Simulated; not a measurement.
# NMR shift of metallic Al2Cu (Khatyrkite) from a Zeeman field

Aim: the contact shift that conduction electrons give to the nuclei of Al2Cu (Khatyrkite), and how far it is converged.

Program: an electronic-structure code. Level of theory: DFT, PBE, plane-wave PAW, default files (PAW set soft_2), collinear spin, scalar-relativistic. Results are calculated unless marked as measured.

## Step 1: The structure

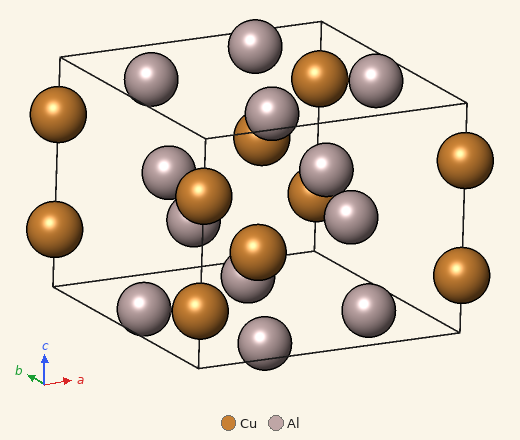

Start, viewed slightly off an axis; copper orange, aluminium light grey. This picture shows the conventional cell, with its axes. Some periodic images of atoms are drawn too.

As a file:

```cif
data_structure
_symmetry_space_group_name_H-M 'P 1'
_symmetry_Int_Tables_number 1
_cell_length_a 4.9346
_cell_length_b 4.9346
_cell_length_c 4.9346
_cell_angle_alpha 104.134
_cell_angle_beta 104.134
_cell_angle_gamma 120.771
_cell_volume 89.76
loop_
_atom_site_label
_atom_site_type_symbol
_atom_site_fract_x
_atom_site_fract_y
_atom_site_fract_z
_atom_site_occupancy
Cu1 Cu 0.25000 0.25000 0.00000 1
Cu2 Cu 0.75000 0.75000 0.00000 1
Al3 Al 0.34190 0.15810 0.50000 1
Al4 Al 0.84190 0.34190 0.18380 1
Al5 Al 0.65810 0.84190 0.50000 1
Al6 Al 0.15810 0.65810 0.81620 1
```

The cell is an entry of the Crystallography Open Database; it need not be the form that is stable at ambient conditions.

## Step 2: Applying a field to the spins

A field acting on the spins alone polarises the electrons at the Fermi level, and through exchange the cores. The spin density that this leaves at a nucleus gives the contact field (2μ₀/3) μB ρ_s, and its ratio to B is the isotropic contact shift K; the spin-dipolar anisotropy is not included. The field, 200 T, is far above laboratory fields so that the moment stands clear of numerical noise; it splits the spins by 23 meV, against a smearing of 100 meV. The net moment comes from states near the Fermi level, so the mesh must be dense.

input.yaml reads:

```yaml
crystal:
  lattice:
    - [-3.0335, 3.0335, 2.4385]
    - [3.0335, -3.0335, 2.4385]
    - [3.0335, 3.0335, -2.4385]
  atoms:
    - { symbol: Cu, position: [0.25, 0.25, 0.0] }
    - { symbol: Cu, position: [0.75, 0.75, 0.0] }
    - { symbol: Al, position: [0.3419, 0.1581, 0.5] }
    - { symbol: Al, position: [0.8419, 0.3419, 0.1838] }
    - { symbol: Al, position: [0.6581, 0.8419, 0.5] }
    - { symbol: Al, position: [0.1581, 0.6581, 0.8162] }
kpoints:
  mp_grid: { grid: [9, 9, 9] }
scf:
  lower_state_search: "off"
  occupations: { method: fermi_dirac, width: 0.1 }
  convergence: { dr2_threshold: 1.0e-10 }
hamiltonian:
  xc: pbe
output:
  efg:
    contact_densities: true
    quadrupole_moments_barn: { Cu: -0.22, Al: 0.1466 }
  forces: false
  dos: { de: 0.02 }
  write_density: true
  write_potential: true
  elf: true
  volumetric_format: npy
magnetization:
  spin_polarized: true
  magnetic_field: 200
```

Run with:

```
$ dft run input.yaml --threads 4 --pin off --max-ram 8192MiB --backend cpu --events-out ev --progress --plain --runs-dir out
```

Numbers of over 12 decimals in the logs are rounded to 6 here.

The program printed:

```text
[a pick of lines, long numbers rounded; other set-up, energy and force rows are left out]
Functional definition: PBE
Basis set: ecut = 420 eV, 1729 PW (Γ)
Symmetry: 16 space group operations
k-points: 75 of 729
SCF iter   1: F=—  HF=-15408.669794 eV  |F-HF|=—  |Δ(HF+E_count)|=         —  Δρ=1.71e-1 (↑1.70e-1 ↓1.71e-1)  dr2=8.20e1  dr2_m=2.20e-4  M=0.026 μB ∫|m|=0.026 μB  β_m=1.00  ethr=3.10e-3  ⟨swp⟩=8.1  Hψ=23898  notcnv=0  defer=4
preconditioner: auto → Kerker (q_TF=auto, 2.475 Å⁻¹)  [metal: Δε(μ)=0.020 eV  Ē_g=6.203 eV  σ=0.100 eV  W_gap=0.05  n_scr=16 (ndim 8)  ℏωp=22.9 eV  f_vac=0.000  D(μ)=2.27/eV (n_scr^D=16)]
SCF iter   2: F=—  HF=-15405.047830 eV  |F-HF|=—  |Δ(HF+E_count)|=    3.62e0  Δρ=6.89e-2 (↑6.81e-2 ↓6.89e-2)  dr2=7.98e0  dr2_m=1.50e-4  M=0.027 μB ∫|m|=0.027 μB  β_m=0.30  ethr=3.10e-3  ⟨swp⟩=4.0  Hψ=14765  notcnv=0  defer=27
SCF iter   3: F=—  HF=-15399.382629 eV  |F-HF|=—  |Δ(HF+E_count)|=    5.67e0  Δρ=3.26e-2 (↑2.60e-2 ↓3.26e-2)  dr2=6.30e-1  dr2_m=5.77e-1  M=3.039 μB ∫|m|=3.039 μB  ethr=3.10e-3  ⟨swp⟩=3.0  Hψ=11260  notcnv=0  defer=69
SCF iter   4: F=—  HF=-15401.261423 eV  |F-HF|=—  |Δ(HF+E_count)|=         —  Δρ=2.69e-2 (↑2.69e-2 ↓2.42e-2)  dr2=4.42e-1  dr2_m=4.22e-1  M=0.663 μB ∫|m|=0.663 μB  β_m=0.30  ethr=1.26e-3  ⟨swp⟩=2.2  Hψ=6836  notcnv=0  defer=102
SCF iter   5: F=—  HF=-15401.256354 eV  |F-HF|=—  |Δ(HF+E_count)|=   5.07e-3  Δρ=2.24e-2 (↑2.24e-2 ↓1.63e-2)  dr2=3.78e-1  dr2_m=2.28e-1  M=0.524 μB ∫|m|=0.525 μB  β_m=0.30  ethr=8.84e-4  ⟨swp⟩=2.9  Hψ=7449  notcnv=0  defer=102
SCF iter   6: F=—  HF=-15401.273474 eV  |F-HF|=—  |Δ(HF+E_count)|=   1.71e-2  Δρ=2.35e-2 (↑8.24e-3 ↓2.35e-2)  dr2=3.51e-1  dr2_m=1.29e-1  M=0.411 μB ∫|m|=0.411 μB  β_m=0.30  ethr=7.56e-4  ⟨swp⟩=2.1  Hψ=7882  notcnv=0  defer=102
SCF iter   7: F=—  HF=-15401.346439 eV  |F-HF|=—  |Δ(HF+E_count)|=   7.30e-2  Δρ=1.82e-2 (↑6.81e-3 ↓1.82e-2)  dr2=2.87e-1  dr2_m=6.99e-2  M=0.331 μB ∫|m|=0.331 μB  β_m=0.30  ethr=7.02e-4  ⟨swp⟩=2.0  Hψ=6822  notcnv=0  defer=71
SCF iter   8: F=—  HF=-15401.340782 eV  |F-HF|=—  |Δ(HF+E_count)|=   5.66e-3  Δρ=1.08e-2 (↑4.69e-3 ↓1.08e-2)  dr2=7.04e-2  dr2_m=3.83e-2  M=0.269 μB ∫|m|=0.269 μB  β_m=0.30  ethr=5.73e-4  ⟨swp⟩=1.0  Hψ=4731  notcnv=0  defer=71
SCF iter   9: F=—  HF=-15401.348798 eV  |F-HF|=—  |Δ(HF+E_count)|=   8.02e-3  Δρ=6.05e-3 (↑4.40e-3 ↓6.05e-3)  dr2=1.01e-2  dr2_m=2.12e-2  M=0.219 μB ∫|m|=0.219 μB  β_m=0.52  ethr=1.41e-4  ⟨swp⟩=1.0  Hψ=4737  notcnv=0  defer=71
SCF iter  10: F=—  HF=-15401.370831 eV  |F-HF|=—  |Δ(HF+E_count)|=   2.20e-2  Δρ=5.67e-3 (↑3.45e-3 ↓5.67e-3)  dr2=4.69e-2  dr2_m=2.95e-3  M=0.118 μB ∫|m|=0.118 μB  β_m=0.43  ethr=2.01e-5  ⟨swp⟩=2.0  Hψ=9960  notcnv=0  defer=64
SCF iter  11: F=—  HF=-15401.367354 eV  |F-HF|=—  |Δ(HF+E_count)|=         —  Δρ=1.03e-3 (↑7.67e-4 ↓1.03e-3)  dr2=1.36e-3  dr2_m=3.31e-5  M=0.024 μB ∫|m|=0.024 μB  β_m=0.43  ethr=2.01e-5  ⟨swp⟩=7.9  Hψ=17662  notcnv=0  defer=62
SCF iter  12: F=—  HF=-15401.367775 eV  |F-HF|=—  |Δ(HF+E_count)|=   4.21e-4  Δρ=1.96e-4 (↑1.57e-4 ↓1.96e-4)  dr2=3.97e-5  dr2_m=1.38e-5  M=0.027 μB ∫|m|=0.027 μB  β_m=0.52  ethr=2.72e-6  ⟨swp⟩=2.0  Hψ=7735  notcnv=0  defer=62
SCF iter  13: F=—  HF=-15401.367946 eV  |F-HF|=—  |Δ(HF+E_count)|=   1.71e-4  Δρ=7.08e-4 (↑6.18e-4 ↓7.08e-4)  dr2=9.61e-4  dr2_m=4.87e-6  M=0.029 μB ∫|m|=0.029 μB  β_m=0.52  ethr=7.93e-8  ⟨swp⟩=2.1  Hψ=8609  notcnv=0  defer=62
SCF iter  14: F=—  HF=-15401.367837 eV  |F-HF|=—  |Δ(HF+E_count)|=   1.09e-4  Δρ=7.71e-5 (↑6.20e-5 ↓7.71e-5)  dr2=5.88e-6  dr2_m=3.00e-7  M=0.032 μB ∫|m|=0.032 μB  β_m=0.67  ethr=7.93e-8  ⟨swp⟩=2.0  Hψ=8595  notcnv=0  defer=62
SCF iter  15: F=—  HF=-15401.367867 eV  |F-HF|=—  |Δ(HF+E_count)|=   3.04e-5  Δρ=2.43e-5 (↑2.43e-5 ↓1.81e-5)  dr2=9.95e-7  dr2_m=1.00e-7  M=0.032 μB ∫|m|=0.032 μB  β_m=0.84  ethr=1.18e-8  ⟨swp⟩=2.0  Hψ=8524  notcnv=0  defer=62
SCF iter  16: F=—  HF=-15401.367867 eV  |F-HF|=—  |Δ(HF+E_count)|=   3.72e-7  Δρ=7.20e-6 (↑7.20e-6 ↓6.18e-6)  dr2=1.30e-7  dr2_m=1.18e-8  M=0.032 μB ∫|m|=0.032 μB  β_m=0.92  ethr=1.99e-9  ⟨swp⟩=2.0  Hψ=7283  notcnv=0  defer=62
SCF iter  17: F=—  HF=-15401.367867 eV  |F-HF|=—  |Δ(HF+E_count)|=   8.49e-9  Δρ=1.25e-6 (↑1.25e-6 ↓8.65e-7)  dr2=2.90e-9  dr2_m=1.60e-10  M=0.032 μB ∫|m|=0.032 μB  β_m=0.96  ethr=2.60e-10  ⟨swp⟩=2.0  Hψ=7326  notcnv=0  defer=62
SCF iter  18: F=-15401.367867 eV  HF=-15401.367867 eV  |F-HF|=0.00e0  |Δ(HF+E_count)|=  9.82e-11  Δρ=1.20e-7 (↑7.02e-8 ↓1.20e-7)  dr2=2.96e-11  dr2_m=2.70e-12  M=0.032 μB ∫|m|=0.032 μB  β_m=0.98  ethr=1.00e-12  ⟨swp⟩=3.0  Hψ=14786  notcnv=0
SCF iter  19: F=-15401.367867 eV  HF=-15401.367867 eV  |F-HF|=5.46e-12  |Δ(HF+E_count)|=  1.09e-11  Δρ=3.08e-8 (↑2.70e-8 ↓3.08e-8)  dr2=2.49e-12  dr2_m=1.82e-14  M=0.032 μB ∫|m|=0.032 μB  ethr=1.00e-12  ⟨swp⟩=1.0  Hψ=10132  notcnv=0
SCF converged after 19 iterations
Magnetization: 0.0323 μB (25.0161 up, 24.9839 down)
Absolute magnetization: 0.0323 μB (∫|ρ↑−ρ↓|, with the PAW one-centre terms)
Per-site moments (μB) at R_I (Å): [(0.0028028, 1.005881), (0.0028028, 1.005881), (0.00268456, 1.068476), (0.00268456, 1.068476), (0.00268456, 1.068476), (0.00268456, 1.068476)]
Free energy (F): -15401.367867 eV
Fermi energy:    10.282768 eV
--- PAW observables at the nuclei: V_zz in 10²¹ V/m², potentials from the cell's mean, atoms counted from 1 ---
  atom   1  Cu V_zz =    -2.548663   η = 0.0000   by run symmetry: allowed   C_q = +13.5578 MHz
            electrostatic potential = -3755.837692 V   contact ρ = 147569.264244 e/Å³   contact ρ_s (e/Å³): all electrons +0.033361, valence +0.038936
  atom   2  Cu V_zz =    -2.548663   η = 0.0000   by run symmetry: allowed   C_q = +13.5578 MHz
            electrostatic potential = -3755.837692 V   contact ρ = 147569.264244 e/Å³   contact ρ_s (e/Å³): all electrons +0.033361, valence +0.038936
  atom   3  Al V_zz =    -0.790428   η = 0.5899   by run symmetry: allowed   C_q = -2.8019 MHz
            electrostatic potential = -1231.287868 V   contact ρ = 10086.320802 e/Å³   contact ρ_s (e/Å³): all electrons +0.036701, valence +0.036591
  atom   4  Al V_zz =    -0.790428   η = 0.5899   by run symmetry: allowed   C_q = -2.8019 MHz
            electrostatic potential = -1231.287868 V   contact ρ = 10086.320802 e/Å³   contact ρ_s (e/Å³): all electrons +0.036701, valence +0.036591
  atom   5  Al V_zz =    -0.790428   η = 0.5899   by run symmetry: allowed   C_q = -2.8019 MHz
            electrostatic potential = -1231.287868 V   contact ρ = 10086.320802 e/Å³   contact ρ_s (e/Å³): all electrons +0.036701, valence +0.036591
  atom   6  Al V_zz =    -0.790428   η = 0.5899   by run symmetry: allowed   C_q = -2.8019 MHz
            electrostatic potential = -1231.287868 V   contact ρ = 10086.320802 e/Å³   contact ρ_s (e/Å³): all electrons +0.036701, valence +0.036591
--- Band table (eV; the first three rows and the last of 150) ---
  k-point 0 ↑: bands = ["-103.3873", "-103.3786", "-60.7592", "-60.7592", "-60.7507", "-60.7506", "-60.7506", "-60.6558", "-0.4368", "5.0260", "5.2371", "5.2371", "5.2509", "6.1586", "6.2875", "6.5965", "6.8908", "7.1477", "7.1477", "7.3695", "7.3695", "8.2979", "8.9489", "9.1151", "9.1151", "9.4814", "9.9108", "10.3446", "11.7276", "11.7276", "11.9471", "15.5019"]
  k-point 1 ↑: bands = ["-103.3873", "-103.3786", "-60.7593", "-60.7593", "-60.7507", "-60.7506", "-60.7506", "-60.6558", "-0.3360", "4.8529", "5.2124", "5.2234", "5.2692", "6.1011", "6.3048", "6.5527", "6.6545", "6.7982", "7.1468", "7.1477", "7.5126", "8.7122", "8.7464", "8.7794", "9.2281", "9.5950", "10.3176", "10.8769", "12.0197", "12.1007", "12.1571", "14.2984"]
  k-point 2 ↑: bands = ["-103.3873", "-103.3786", "-60.7593", "-60.7593", "-60.7507", "-60.7506", "-60.7506", "-60.6558", "-0.0349", "4.0857", "5.1519", "5.2624", "5.3585", "5.9874", "6.1889", "6.3547", "6.3589", "6.7080", "7.1445", "7.1478", "7.8727", "8.2112", "8.2410", "8.9435", "9.4323", "9.4652", "11.6918", "11.9025", "12.7458", "12.7871", "12.8023", "13.2100"]
  k-point 74 ↓: bands = ["-103.3616", "-103.3528", "-60.7337", "-60.7337", "-60.7250", "-60.7250", "-60.7248", "-60.6299", "2.7043", "3.4351", "3.5904", "4.2529", "5.0846", "5.4740", "5.5682", "5.9242", "6.0077", "6.2839", "6.2860", "6.5918", "7.0690", "7.1658", "7.1659", "8.5349", "12.5790", "12.6081", "13.0682", "13.9270", "14.3810", "15.3232", "15.4644", "15.6658"]
```

Wall time 30 s (4 threads of Arm Neoverse N1, shared host); peak memory 0.59 GiB.

The moment is 0.0323 μB a cell, a spin susceptibility of 15.0 × 10⁻⁶ emu per mole of atoms. With 7.769 T for 1 e/Å³:

```csv
site,nucleus,contact shift (ppm),from valence states,rest (mostly cores)
Cu,63Cu,1300,1510,-217
Al,27Al,1430,1420,4.2
```

The split depends on the files: semicore shells that they treat as valence count in the first part.

## Step 3: Is the response linear?

The shift is a ratio that holds only while the moment grows in step with the field, so the field is doubled.

input.yaml: that of step 2 with these lines changed.

```diff
@@ -25,9 +25,4 @@
   forces: false
-  dos: { de: 0.02 }
-  write_density: true
-  write_potential: true
-  elf: true
-  volumetric_format: npy
 magnetization:
   spin_polarized: true
-  magnetic_field: 200
+  magnetic_field: 400
```

The program printed:

```text
[a pick of lines, long numbers rounded; other set-up, energy and force rows are left out]
[...]
Basis set: ecut = 420 eV, 1729 PW (Γ)
Symmetry: 16 space group operations
k-points: 75 of 729
[...]
SCF converged after 20 iterations
Magnetization: 0.0645 μB (25.0322 up, 24.9678 down)
Absolute magnetization: 0.0645 μB (∫|ρ↑−ρ↓|, with the PAW one-centre terms)
Per-site moments (μB) at R_I (Å): [(0.0056022, 1.005881), (0.0056022, 1.005881), (0.00536451, 1.068476), (0.00536451, 1.068476), (0.00536451, 1.068476), (0.00536451, 1.068476)]
Free energy (F): -15401.368427 eV
Fermi energy:    10.282972 eV
[...]
atom   1  Cu V_zz =    -2.551511   η = 0.0000   by run symmetry: allowed   C_q = +13.5730 MHz
[...]
atom   2  Cu V_zz =    -2.551511   η = 0.0000   by run symmetry: allowed   C_q = +13.5730 MHz
[...]
atom   3  Al V_zz =    -0.789929   η = 0.5882   by run symmetry: allowed   C_q = -2.8001 MHz
[...]
atom   4  Al V_zz =    -0.789929   η = 0.5882   by run symmetry: allowed   C_q = -2.8001 MHz
[...]
atom   5  Al V_zz =    -0.789929   η = 0.5882   by run symmetry: allowed   C_q = -2.8001 MHz
[...]
atom   6  Al V_zz =    -0.789929   η = 0.5882   by run symmetry: allowed   C_q = -2.8001 MHz
[...]
```

The job ended after 28 s (4 threads; peak memory 0.57 GiB).

The moment goes from 0.0323 to 0.0645 μB, a factor of 2.00, and the shift of Cu from 1300 to 1290 ppm. The response is linear on all sites, to 3 % of the larger of shift and valence part or 3 ppm; the largest move is -1 ppm, on Al.

## Step 4: Other settings

Each row names what differs in the settings from the first run, the PAW files staying the same unless named (PBE, default files (PAW set soft_2), mesh 9×9×9, fermi dirac smearing of 0.1 eV, cutoff 420 eV, 200 T). Shifts in ppm; times on 4 threads of Arm Neoverse N1, shared host.

```csv
run,time,χ_s (10⁻⁶ emu/mol),Cu,Al
first run,30 s,15.0,1300,1430
PBEsol,27 s,14.8,1310,1450
gaussian 0.1 eV,26 s,16.2,1340,1680
fermi dirac 0.05 eV,27 s,16.1,1360,1620
```

## Step 5: What came out

```yaml
63cu_contact_shift: 1300 ppm
27al_contact_shift: 1430 ppm
spin_susceptibility: 15.0 × 10⁻⁶ emu per mole of atoms
```

What this shows: The spin part of the Knight shift is 1300 ppm on Cu and 1430 ppm on Al in the first run. For its size, with shifts under 60 ppm counted as 60, Al moves most with the settings. Another form of smearing at the same width (gaussian) changes the shift of Al by +18 %; it is narrower in effect than Fermi-Dirac smearing, so mesh noise enters. No row of the table has a finer mesh on this cell, so the value may still hold a sampling error. Narrowing the smearing to 0.05 eV on the same mesh changes the shift of Al by +14 %; a narrower smearing also needs a finer mesh, so this mixes a real change with noise. Another functional changes the shift of Al by +1.9 % (PBEsol). Over the rows of this table on the first cell the shift spans 1300 to 1360 ppm on Cu and 1430 to 1680 ppm on Al. 1 further run of this session (failed, refused or on trial settings) is not shown. The orbital shift is left out; on d- and f-block metals such as Cu it can be large.

[Logs are printed without paths, hosts, clocks, repeated set-up lines and the standing remarks that a program may print on its own settings, such as how far it seeks lower states.]

[Hosts, paths, dates, database ids (printed as entryN), source tags and the programs' standing remarks are cut or masked in the printed files.]
